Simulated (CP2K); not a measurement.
**S2O (Disulfur monoxide): revPBE-D3(BJ)/TZV2P-MOLOPT-PBE-GTH (core potential)**

What is the energy change on altering one bond length of S2O (Disulfur monoxide) at revPBE-D3(BJ)/TZV2P-MOLOPT-PBE-GTH (core potential)? 

The results are computed with CP2K 2026.2.

5 further runs of the same task are left out: 4 that didn't finish, 1 set aside as unsound or not needed.

**The experiment to reproduce.**

From NIST CCCBDB, for the gas: dipole moment 1.47 D.

The results are compared with them further down.

### 1 The structure to begin with

S2O: 3 atoms, total charge 0, spin state singlet. SMILES: `O=S=S`. The shape is that of a PBE0-D4/def2-TZVP optimisation.

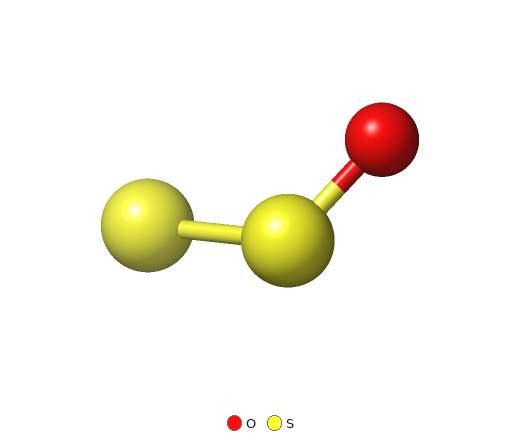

Viewed from a chosen angle; oxygen red, sulfur yellow.

### 2 The energy at revPBE-D3(BJ)/TZV2P-MOLOPT-PBE-GTH (core potential)

Contents of molecule.xyz:

```xyz
3

O      0.451630     1.204020     0.493170
S      0.529120    -0.205510     0.148940
S     -0.980740    -0.998510    -0.642110
```

Contents of mol.inp:

```
&GLOBAL
  PROJECT_NAME mol
  RUN_TYPE ENERGY
  PRINT_LEVEL MEDIUM
&END GLOBAL

&FORCE_EVAL
  METHOD QUICKSTEP
  &DFT
    BASIS_SET_FILE_NAME BASIS_MOLOPT_UZH
    POTENTIAL_FILE_NAME POTENTIAL_UZH
    &QS
      METHOD GPW
      EPS_DEFAULT 1.0E-10
    &END QS
    &MGRID
      CUTOFF 400
      REL_CUTOFF 50
      NGRIDS 4
    &END MGRID
    &POISSON
      PERIODIC NONE
      POISSON_SOLVER MULTIPOLE
    &END POISSON
    &SCF
      SCF_GUESS ATOMIC
      EPS_SCF 1.0E-06
      MAX_SCF 40
      &OT
        MINIMIZER CG
        PRECONDITIONER FULL_SINGLE_INVERSE
      &END OT
      &OUTER_SCF
        EPS_SCF 1.0E-06
        MAX_SCF 10
      &END OUTER_SCF
    &END SCF
    &XC
      &XC_FUNCTIONAL
        &PBE
          PARAMETRIZATION REVPBE
        &END PBE
      &END XC_FUNCTIONAL
      &VDW_POTENTIAL
        POTENTIAL_TYPE PAIR_POTENTIAL
        &PAIR_POTENTIAL
          TYPE DFTD3(BJ)
          PARAMETER_FILE_NAME dftd3.dat
          REFERENCE_FUNCTIONAL revPBE
          R_CUTOFF 15
        &END PAIR_POTENTIAL
      &END VDW_POTENTIAL
    &END XC
    &PRINT
      &MOMENTS
        PERIODIC F
        REFERENCE COM
        MAX_MOMENT 1
      &END MOMENTS
      &MO_CUBES
        NLUMO 3
        NHOMO -1
        WRITE_CUBE F
      &END MO_CUBES
      &HIRSHFELD OFF
      &END HIRSHFELD
    &END PRINT
  &END DFT
  &SUBSYS
    &CELL
      ABC 8.5 9.2 8.1
      PERIODIC NONE
    &END CELL
    &TOPOLOGY
      COORD_FILE_NAME molecule.xyz
      COORD_FILE_FORMAT XYZ
      &CENTER_COORDINATES
      &END CENTER_COORDINATES
    &END TOPOLOGY
    &KIND O
      BASIS_SET TZV2P-MOLOPT-PBE-GTH-q6
      POTENTIAL GTH-PBE-q6
    &END KIND
    &KIND S
      BASIS_SET TZV2P-MOLOPT-PBE-GTH-q6
      POTENTIAL GTH-PBE-q6
    &END KIND
  &END SUBSYS
&END FORCE_EVAL
```

Run with:

```console
$ OMP_NUM_THREADS=1 cp2k.psmp -i mol.inp -o mol.out
```

The log of the run:

```text
CP2K| version string:                                       CP2K version 2026.2
[...]
 GLOBAL| Method name                                                        CP2K
[...]
 GLOBAL| Run type                                                         ENERGY
[...]
 DFT| Spin restricted Kohn-Sham (RKS) calculation                            RKS
 DFT| Multiplicity                                                             1
[...]
 DFT| Charge                                                                   0
[...]
 FUNCTIONAL| PBE:
[...]
 QS| Method:                                                                 GPW
[...]
 QS| Density cutoff [a.u.]:                                                200.0
[...]
 QS| Relative density cutoff [a.u.]:                                        25.0
[...]
                             - Atoms:                                          3
[...]
                             - Spherical basis functions:                     87
[...]
 Number of electrons:                                                         18
[...]
     1 OT CG       0.80E-01    0.7     0.15176978       -35.1261276530 -3.51E+01
[...]
    26 OT CG       0.99E-01    0.7     0.00000078       -36.4668295869 -7.28E-11
  *** SCF run converged in    26 steps ***
[...]
  Overlap energy of the core charge distribution:               0.00000023417805
  Self energy of the core charge distribution:                -89.88753794642263
  Core Hamiltonian energy:                                     22.68250067212814
  Hartree energy:                                              38.76324105853229
  Exchange-correlation energy:                                 -8.01928670322336
  Dispersion energy:                                           -0.00574690207955
  Total energy:                                               -36.46682958688706
[...]
                     Mulliken Population Analysis
 #  Atom  Element  Kind  Atomic population                           Net charge
       1     O        1          6.260341                             -0.260341
       2     S        2          5.654548                              0.345452
       3     S        2          6.085111                             -0.085111
 # Total charge                             18.000000                  0.000000
[...]
  Dipole moment [Debye]
    X=  0.3407504E+00 Y= -0.1314157E+01 Z= -0.2181949E+00  Total=      1.3750377
[...]
 HOMO - LUMO gap [eV] :    2.204782
 ENERGY| Total FORCE_EVAL ( QS ) energy [hartree]            -36.466829586887059
[...]
```

It took 29 s on 1 thread of Arm Neoverse V2, shared host; peak memory 0.59 GiB.

### 3 The distorted shape, same level

Contents of molecule.inp:

```
&GLOBAL
  PROJECT molecule
  RUN_TYPE ENERGY
  PRINT_LEVEL MEDIUM
&END GLOBAL

&FORCE_EVAL
  METHOD Quickstep
  &DFT
    BASIS_SET_FILE_NAME BASIS_MOLOPT_UZH
    POTENTIAL_FILE_NAME POTENTIAL_UZH
    CHARGE 0
    MULTIPLICITY 1
    &QS
      METHOD GPW
      EPS_DEFAULT 1.0E-10
    &END QS
    &MGRID
      CUTOFF 400
      REL_CUTOFF 50
      NGRIDS 4
    &END MGRID
    &POISSON
      PERIODIC NONE
      POISSON_SOLVER MULTIPOLE
    &END POISSON
    # SCF settings
    &SCF
      SCF_GUESS ATOMIC
      EPS_SCF 1.0E-06
      MAX_SCF 150
      ADDED_MOS 10
      &DIAGONALIZATION
        ALGORITHM STANDARD
      &END DIAGONALIZATION
      &MIXING
        METHOD BROYDEN_MIXING
        ALPHA 0.2
        NBUFFER 4
      &END MIXING
    &END SCF
    # functional
    &XC
      &XC_FUNCTIONAL
        &PBE
          PARAMETRIZATION REVPBE
        &END PBE
      &END XC_FUNCTIONAL
      &VDW_POTENTIAL
        POTENTIAL_TYPE PAIR_POTENTIAL
        &PAIR_POTENTIAL
          TYPE DFTD3(BJ)
          PARAMETER_FILE_NAME dftd3.dat
          REFERENCE_FUNCTIONAL revPBE
          R_CUTOFF 15
        &END PAIR_POTENTIAL
      &END VDW_POTENTIAL
    &END XC
    &PRINT
      &MOMENTS
        PERIODIC F
        REFERENCE COM
        MAX_MOMENT 1
      &END MOMENTS
      &MO ON
        ENERGIES T
        OCCUPATION_NUMBERS T
        NDIGITS 6
        &EACH
          QS_SCF 0
        &END EACH
        ADD_LAST NUMERIC
      &END MO
      &HIRSHFELD OFF
      &END HIRSHFELD
    &END PRINT
  &END DFT
  # atoms, cell and kinds
  &SUBSYS
    &CELL
      ABC [angstrom] 8.5 9.9 8.3
      PERIODIC NONE
    &END CELL
    &COORD
      O      0.412887     1.908753     0.665277
      S      0.529120    -0.205510     0.148940
      S     -0.980740    -0.998510    -0.642110
    &END COORD
    &TOPOLOGY
      &CENTER_COORDINATES
      &END CENTER_COORDINATES
    &END TOPOLOGY
    &KIND O
      BASIS_SET TZV2P-MOLOPT-PBE-GTH-q6
      POTENTIAL GTH-PBE-q6
    &END KIND
    &KIND S
      BASIS_SET TZV2P-MOLOPT-PBE-GTH-q6
      POTENTIAL GTH-PBE-q6
    &END KIND
  &END SUBSYS
&END FORCE_EVAL
```

Run with:

```console
$ OMP_NUM_THREADS=1 cp2k.psmp -i molecule.inp > molecule.out 2>&1
```

The log of the run:

```text
CP2K| version string:                                       CP2K version 2026.2
[...]
 GLOBAL| Method name                                                        CP2K
[...]
 GLOBAL| Run type                                                         ENERGY
[...]
 DFT| Spin restricted Kohn-Sham (RKS) calculation                            RKS
 DFT| Multiplicity                                                             1
[...]
 DFT| Charge                                                                   0
[...]
 FUNCTIONAL| PBE:
[...]
 QS| Method:                                                                 GPW
[...]
 QS| Density cutoff [a.u.]:                                                200.0
[...]
 QS| Relative density cutoff [a.u.]:                                        25.0
[...]
                             - Atoms:                                          3
[...]
                             - Spherical basis functions:                     87
[...]
 Number of electrons:                                                         18
[...]
     1 NoMix/Diag. 0.20E+00    0.6     0.61862074       -36.2877610885 -3.63E+01
[...]
    30 Broy./Diag. 0.20E+00    0.7     0.00000070       -36.3419944977  6.98E-06
  *** SCF run converged in    30 steps ***
[...]
  Overlap energy of the core charge distribution:               0.00000002267758
  Self energy of the core charge distribution:                -89.88753794642263
  Core Hamiltonian energy:                                     22.01298575460672
  Hartree energy:                                              39.30310514777367
  Exchange-correlation energy:                                 -7.76520542157879
  Dispersion energy:                                           -0.00534205471154
  Total energy:                                               -36.34199449765499
[...]
                     Mulliken Population Analysis
 #  Atom  Element  Kind  Atomic population                           Net charge
       1     O        1          6.419110                             -0.419110
       2     S        2          5.643230                              0.356770
       3     S        2          5.937660                              0.062340
 # Total charge                             18.000000                 -0.000000
[...]
  Dipole moment [Debye]
    X= -0.4460664E+00 Y= -0.3518585E+01 Z= -0.1113993E+01  Total=      3.7175791
 ENERGY| Total FORCE_EVAL ( QS ) energy [hartree]            -36.341994497654987
[...]
```

It took 21 s on 1 thread of Arm Neoverse V2, shared host; peak memory 0.84 GiB.

### 4 Summary of results

Level: revPBE-D3(BJ)/TZV2P-MOLOPT-PBE-GTH (core potential).

```
                                                         quantity          value
                                        first shape: total energy   -36.46683 Eh
                                       first shape: dipole moment         1.38 D
                                         first shape: HOMO energy       -6.79 eV
                                         first shape: LUMO energy       -4.58 eV
                                       first shape: HOMO–LUMO gap        2.20 eV
                                   first shape: dispersion energy  -15.09 kJ/mol
                                    distorted shape: total energy   -36.34199 Eh
                                   distorted shape: dipole moment         3.72 D
                                     distorted shape: HOMO energy       -6.10 eV
                                     distorted shape: LUMO energy       -5.82 eV
                                   distorted shape: HOMO–LUMO gap        0.28 eV
                               distorted shape: dispersion energy  -14.03 kJ/mol
energy change with the O1–S2 bond stretched from 1.453 to 2.180 Å       3.397 eV
```

With the O1–S2 bond stretched from 1.453 to 2.180 Å the energy rises by 3.40 eV (328 kJ/mol). The first shape isn't relaxed at this level, so the change isn't measured from a minimum. A restricted reference can't describe the breaking bond well at this length. The measured dipole moment is 1.47 D (NIST CCCBDB); the computed value is 0.09 D (6 %) too low.
